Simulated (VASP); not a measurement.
# The crystal structure of InBi

InBi in the tetragonal space group P4/nmm, with a = 4.833 Å and c = 4.723 Å. Cell and atoms were relaxed with PBEsol with D3(BJ) dispersion in VASP.

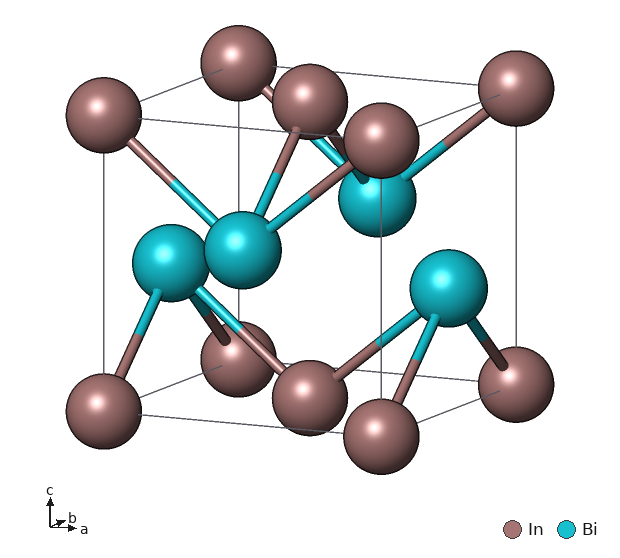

The frame is the conventional cell.

Around each In lie four Bi, at the corners of a distorted tetrahedron, 3.11 Å away. Around each Bi lie four In, 3.11 Å away.

The conventional cell holds 2 formula units in 110.3 Å³, which makes a density of 9.75 g/cm³.

Cost of the run (VASP, cell relaxation, PBEsol+D3(BJ), InBi, 4 atoms, k-mesh 8×8×8, cutoff 450 eV): 4.3 min of wall time on 4 MPI ranks of Intel Xeon 6975P-C (Granite Rapids), shared host.
